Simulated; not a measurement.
# B2GeH6Se: a spread of methods and bases, part 2 of 2

Gaussian basis; the settings change from run to run. Earlier steps stand in the parts before.

### 8 wB97M-V/x2c-TZVPPall

Options: high accuracy, the search for lower states set to full.

in.yaml

```yaml
crystal:
  periodic: [false, false, false]
  atoms:
    - {symbol: B, position_ang: [-0.679289, 1.209572, -0.092622]}
    - {symbol: B, position_ang: [-1.065966, -0.310274, -0.509981]}
    - {symbol: Ge, position_ang: [0.611091, -0.275120, 0.946928]}
    - {symbol: Se, position_ang: [0.435958, -1.519675, -1.253063]}
    - {symbol: H, position_ang: [0.276521, 1.775567, -0.569297]}
    - {symbol: H, position_ang: [-1.411183, 1.836131, 0.624211]}
    - {symbol: H, position_ang: [-1.916049, -1.055214, -0.114418]}
    - {symbol: H, position_ang: [2.079211, 0.165064, 0.860239]}
    - {symbol: H, position_ang: [0.499953, -1.420334, 1.973624]}
    - {symbol: H, position_ang: [1.252952, -0.456918, -1.862622]}
basis:
  gaussian: {orbitals: x2c-TZVPPall}
hamiltonian: {xc: {name: wB97M-V}}
accuracy: high
scf: {lower_state_search: full}
output: {forces: true}
```

Run with:

```console
$ dft run in.yaml --threads 4 --pin off --events-out ev --progress --plain --max-ram 10444MiB
```

Output:

```text
Functional definition: wB97M-V
  name "wB97M-V"
  cite "Mardirossian & Head-Gordon, J. Chem. Phys. 144, 214110 (2016) doi:10.1063/1.4952647"
  cite "Becke, J. Chem. Phys. 107, 8554 (1997) doi:10.1063/1.475007"
  cite "Vydrov & Van Voorhis, J. Chem. Phys. 133, 244103 (2010) doi:10.1063/1.3521275"
  # Of w^i u^j: cxij and so on, Table III.
  parameter omega = 0.3/bohr
  parameter cx = 0.15
  parameter cx01 = 1.007
  parameter cx10 = 0.259
  parameter css00 = 0.443
  parameter css04 = -1.437
  parameter css10 = -4.535
  parameter css20 = -3.390
  parameter css43 = 4.278
  parameter cos00 = 1.000
  parameter cos10 = 1.358
  parameter cos20 = 2.924
  parameter cos21 = -8.812
  parameter cos60 = -1.390
  parameter cos61 = 9.142
  parameter b = 6.0
  parameter c = 0.01
  gx(w, u) = 1 - cx + cx01*u + cx10*w
  gss(w, u) = css00 + css04*u^4 + css10*w + css20*w^2 + css43*w^4*u^3
  gos(w, u) = cos00 + cos10*w + (cos20 + cos21*u)*w^2 + (cos60 + cos61*u)*w^6
  exchange = spin_sum(e_x_unif_sr(omega)*gx(b97_w, b97_u_x)) + cx*exact_x_sr(omega) + exact_x_lr(omega)
  correlation = spin_sum(e_c_pw_mod_same_spin*gss(b97_w, b97_u_same))
      + integral(e_c_pw_mod_opposite_spin*gos(b97_w_opposite, b97_u_opposite)) + vv10(b, c)
4125 factors; integrals over basis functions are off by at most 4.8e-9 eV
552 factors; integrals over basis functions are off by at most 2.6e-9 eV
mean field evaluation 1: about -124667.4573 eV, gradient 3.8e1 eV
mean field evaluation 2: about -124667.5403 eV, gradient 3.8e1 eV
mean field evaluation 4: about -124671.1922 eV, gradient 3.9e0 eV
mean field evaluation 8: about -124671.2242 eV, gradient 3.6e-1 eV
mean field evaluation 16: about -124671.2248 eV, gradient 7.8e-4 eV
mean field -124671.22475420 eV, -4581.5830045255 hartree, gradient 5.9e-8 eV, S^2 0.000000; 0 other end points of the search recorded, 0 dependent functions left out
the calculation of the forces begins
reference -124671.22475950 eV, -4581.5830047202 hartree; 41, 41 occupied and 201, 201 virtual orbitals, 4125 factors
Total energy: -124671.22475950 eV, -4581.5830047202 hartree
Relativity: scalar
Atom 0 at    -0.679289     1.209572    -0.092622 Å, force    -0.014629     0.124003    -0.005742 eV/Å
Atom 1 at    -1.065966    -0.310274    -0.509981 Å, force    -0.094669    -0.049418     0.045049 eV/Å
Atom 2 at     0.611091    -0.275120     0.946928 Å, force     0.189802    -0.069166     0.205477 eV/Å
Atom 3 at     0.435958    -1.519675    -1.253063 Å, force     0.100738     0.107386    -0.076217 eV/Å
Atom 4 at     0.276521     1.775567    -0.569297 Å, force    -0.123964    -0.075618     0.031999 eV/Å
Atom 5 at    -1.411183     1.836131     0.624211 Å, force     0.102746    -0.083128    -0.078106 eV/Å
Atom 6 at    -1.916049    -1.055214    -0.114418 Å, force     0.122803     0.107188    -0.056981 eV/Å
Atom 7 at     2.079211     0.165064     0.860239 Å, force    -0.207523    -0.086737     0.006318 eV/Å
Atom 8 at     0.499953    -1.420334     1.973624 Å, force     0.034722     0.137544    -0.158150 eV/Å
Atom 9 at     1.252952    -0.456918    -1.862622 Å, force    -0.110025    -0.112053     0.086354 eV/Å
Dipole moment:     0.401873    -0.403934    -0.003054 e Å
```

It took 53 s on 4 threads of Intel Xeon at 2.60GHz, shared host; peak memory 2.5 GiB.

Largest force 0.288 eV/Å, dipole 2.74 D.

### 9 RPBE/cc-pVTZ

Set apart from the defaults: atoms shaken by 0.03 Å, D3(BJ) with three-body dispersion.

in.yaml

```yaml
crystal:
  periodic: [false, false, false]
  atoms:
    - {symbol: B, position_ang: [-0.697098, 1.168643, -0.065854]}
    - {symbol: B, position_ang: [-1.102603, -0.311365, -0.501427]}
    - {symbol: Ge, position_ang: [0.630321, -0.283878, 0.906845]}
    - {symbol: Se, position_ang: [0.414907, -1.512875, -1.248657]}
    - {symbol: H, position_ang: [0.263477, 1.772704, -0.587677]}
    - {symbol: H, position_ang: [-1.416834, 1.783657, 0.605460]}
    - {symbol: H, position_ang: [-1.842691, -1.069512, -0.090696]}
    - {symbol: H, position_ang: [2.076343, 0.127026, 0.767064]}
    - {symbol: H, position_ang: [0.500756, -1.445140, 1.978643]}
    - {symbol: H, position_ang: [1.282646, -0.435079, -1.890877]}
basis:
  gaussian: {orbitals: cc-pVTZ}
hamiltonian: {xc: {name: RPBE}, dispersion: d3bjatm}
output: {forces: true}
```

Launched as before.

Output:

```text
Functional definition: RPBE
  name "RPBE"
  cite "Hammer, Hansen & Nørskov, Phys. Rev. B 59, 7413 (1999) doi:10.1103/PhysRevB.59.7413"
  cite "Perdew, Burke & Ernzerhof, Phys. Rev. Lett. 77, 3865 (1996) doi:10.1103/PhysRevLett.77.3865"
  parameter kappa = 0.804
  parameter beta = 0.06672455060314922
  exchange = rpbe_x(kappa = kappa, mu = beta*pi^2/3)
  correlation = pbe_c(beta = beta)
1521 factors; their error is unknown
mean field evaluation 1: about -123301.7978 eV, gradient 6.4e1 eV
mean field evaluation 2: about -123172.1962 eV, gradient 1.5e2 eV
mean field evaluation 4: about -123313.4419 eV, gradient 1.5e1 eV
mean field evaluation 8: about -123314.0043 eV, gradient 1.8e-1 eV
mean field evaluation 16: about -123313.9754 eV, gradient 6.1e-3 eV
mean field -123313.97541192 eV, -4531.7050111735 hartree, gradient 2.9e-5 eV, S^2 0.000000; 0 other end points of the search recorded, 0 dependent functions left out
the calculation of the forces begins
reference -123313.97545515 eV, -4531.7050127623 hartree; 41, 41 occupied and 189, 189 virtual orbitals, 1521 factors
Total energy: -123315.84112387 eV, -4531.7735748230 hartree
Atom 0 at    -0.697098     1.168643    -0.065854 Å, force     1.067553     0.572799    -0.842778 eV/Å
Atom 1 at    -1.102603    -0.311365    -0.501427 Å, force     1.042968     0.440917    -0.734471 eV/Å
Atom 2 at     0.630321    -0.283878     0.906845 Å, force    -0.537481    -0.347372     0.587089 eV/Å
Atom 3 at     0.414907    -1.512875    -1.248657 Å, force     0.484543     0.192520    -0.591719 eV/Å
Atom 4 at     0.263477     1.772704    -0.587677 Å, force    -0.402933    -0.351734     0.248366 eV/Å
Atom 5 at    -1.416834     1.783657     0.605460 Å, force    -0.617701     0.585513     0.738676 eV/Å
Atom 6 at    -1.842691    -1.069512    -0.090696 Å, force    -1.245393    -1.117900     0.580640 eV/Å
Atom 7 at     2.076343     0.127026     0.767064 Å, force     0.587026     0.155676    -0.006151 eV/Å
Atom 8 at     0.500756    -1.445140     1.978643 Å, force     0.070551     0.310547    -0.313415 eV/Å
Atom 9 at     1.282646    -0.435079    -1.890877 Å, force    -0.449133    -0.440965     0.333762 eV/Å
Dipole moment:     0.402034    -0.414451    -0.041969 e Å
```

It took 2.4 s on 4 threads of Intel Xeon at 2.60GHz, shared host; peak memory 0.37 GiB.

Largest force 1.771 eV/Å, dipole 2.78 D.

### 10 RPA/cc-pVTZ-DK

Set apart from the defaults: coordinates scaled by 1.05, correlated electrons set to outside_noble_gas.

in.yaml

```yaml
crystal:
  periodic: [false, false, false]
  atoms:
    - {symbol: B, position_ang: [-0.713254, 1.270050, -0.097253]}
    - {symbol: B, position_ang: [-1.119265, -0.325788, -0.535480]}
    - {symbol: Ge, position_ang: [0.641646, -0.288876, 0.994274]}
    - {symbol: Se, position_ang: [0.457756, -1.595658, -1.315716]}
    - {symbol: H, position_ang: [0.290347, 1.864346, -0.597762]}
    - {symbol: H, position_ang: [-1.481742, 1.927937, 0.655422]}
    - {symbol: H, position_ang: [-2.011851, -1.107974, -0.120139]}
    - {symbol: H, position_ang: [2.183172, 0.173317, 0.903251]}
    - {symbol: H, position_ang: [0.524951, -1.491351, 2.072306]}
    - {symbol: H, position_ang: [1.315600, -0.479764, -1.955753]}
basis:
  gaussian: {orbitals: cc-pVTZ-DK}
hamiltonian: {xc: {name: HF}}
correlation: {method: rpa, electrons: outside_noble_gas}
```

Launched as before.

Output:

```text
Functional definition: HF
  name "HF"
  cite "Fock, Z. Phys. 61, 126 (1930) doi:10.1007/BF01340294"
  parent pbe
  exchange = exact_x
  correlation = 0
1369 factors; integrals over basis functions are off by at most 9.0e-4 eV
mean field evaluation 1: about -124571.8232 eV, gradient 2.3e1 eV
mean field evaluation 2: about -124572.0052 eV, gradient 2.3e1 eV
mean field evaluation 4: about -124574.3812 eV, gradient 3.4e0 eV
mean field evaluation 8: about -124574.4408 eV, gradient 2.4e-1 eV
mean field -124574.44148305 eV, -4578.0262849127 hartree, gradient 6.7e-6 eV, S^2 0.000000; 0 other end points of the search recorded, 0 dependent functions left out
30 core orbitals not correlated: weight in the atoms' cores, before any rotation towards them, 1.000 or more for the frozen orbitals, at most 0.000 for the correlated occupied ones
reference -124574.44148305 eV, -4578.0262849127 hartree; 11, 11 occupied and 189, 189 virtual orbitals, 1369 factors
Total energy: -124592.00747301 eV, -4578.6718231371 hartree
Relativity: scalar
```

Run time: 4.3 s. Hardware: 4 threads of Intel Xeon at 2.60GHz, shared host; peak memory 0.64 GiB.

### 11 The runs in one table

```tsv
level	charge	multiplicity	geometry	functions	energy (eV)	time
SPW92/def2-mTZVP	0	3	relaxed	128	-123118.576	1.9 s
B97M-V/def2-TZVP	0	1	relaxed	194	-123296.231	16 s
LC-wPBE/pcseg-2	1	2	relaxed	230	-123293.847	7.5 s
rPW86-PBE/aug-cc-pVTZ	-1	2	scaled	348	-123369.559	35 s
CAM-B3LYP/ANO-RCC-VTZP	0	1	shaken	230	-124683.721	8.5 s
B3LYP5/cc-pVDZ	0	1	relaxed, point charge	112	-123309.154	2.3 s
wB97M-V/x2c-TZVPPall	0	1	relaxed	242	-124671.225	53 s
RPBE/cc-pVTZ	0	1	shaken	230	-123315.841	2.4 s
RPA/cc-pVTZ-DK	0	1	scaled	230	-124592.007	4.3 s
```

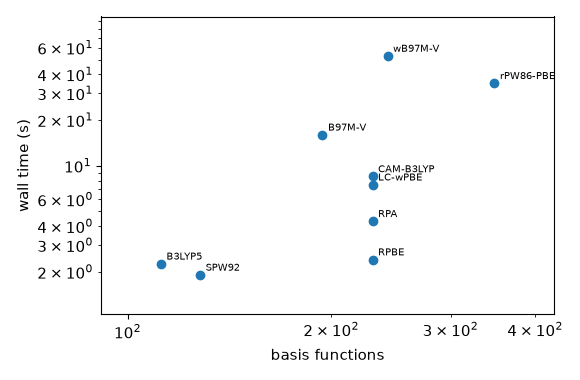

Wall time against the number of basis functions (shared host).

### 12 What came out

This closing draws on all 2 parts.

```
                                         quantity                       value
                                             runs                           9
                                         quickest     SPW92/def2-mTZVP, 1.9 s
                                          slowest  wB97M-V/x2c-TZVPPall, 53 s
spread of total energies, same state and geometry                   1375.0 eV
                  dipole, same state and geometry              2.74 to 2.79 D
```

In words: wB97M-V/x2c-TZVPPall took 28 times as long as SPW92/def2-mTZVP. The jobs differ in tasks and options as well as level. Total energies at one charge and spin differ by 1375 eV between levels, so only differences within one level mean anything. Some of these runs are scalar-relativistic and others not, which shifts the totals of all-electron atoms past neon by several eV an atom and more; core potentials, where a basis has them, take the core out of the total altogether. At the PBE0-D4/def2-TZVP geometry and in the same state, the sound runs without point charges leave forces up to 0.29 eV/Å (wB97M-V/x2c-TZVPPall), against 1.8 eV/Å where the atoms were moved.
